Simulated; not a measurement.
# Vibrational spectrum of crystalline AgBr

AgBr (space group Fm3̄m, No. 225), a = 5.785 Å. Frequencies computed with r²SCAN by density-functional perturbation theory on 4 × 4 × 4 wavevectors (a plane-wave cutoff of 500 eV and 8 × 8 × 8 k-points), at the computed lattice constants. The density of states beside it is slightly smoothed.

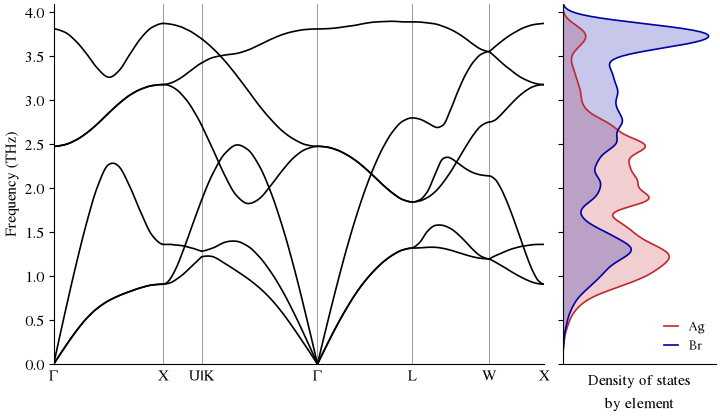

## Exercises

1. What is the highest frequency on the path, in THz and in meV?
2. How many atoms does the primitive cell hold, judging by the number of branches?
3. Which of the acoustic branches coincide along a line from Γ?
4. What do the slopes of the acoustic branches at Γ tell?

## Answers

1. 3.90 THz, which is 16.1 meV.
2. Two: there are 6 branches, three for each atom.
3. Along Γ–X, for example, the two lowest branches coincide: they are the transverse acoustic pair, which reaches 0.91 THz at X.
4. The slopes of the acoustic branches next to Γ give speeds of sound towards X of 1.1 km/s for the two transverse waves and 3.3 km/s for the longitudinal one.

In the lowest 30 % of the frequency range Ag has 67 % of the density of states, in the highest quarter Br has 83 %. Close to Γ the long-range electric field of the longitudinal optical vibrations matters: towards X the highest mode starts at 3.81 THz, while without that field no zone-centre mode would lie above 2.48 THz.

The run (DFPT phonons, r2SCAN, AgBr, 2 atoms, k-mesh 8×8×8, cutoff 500 eV, q-mesh 4×4×4) took 7.9 min on 4 threads of Arm Neoverse V1, shared host.
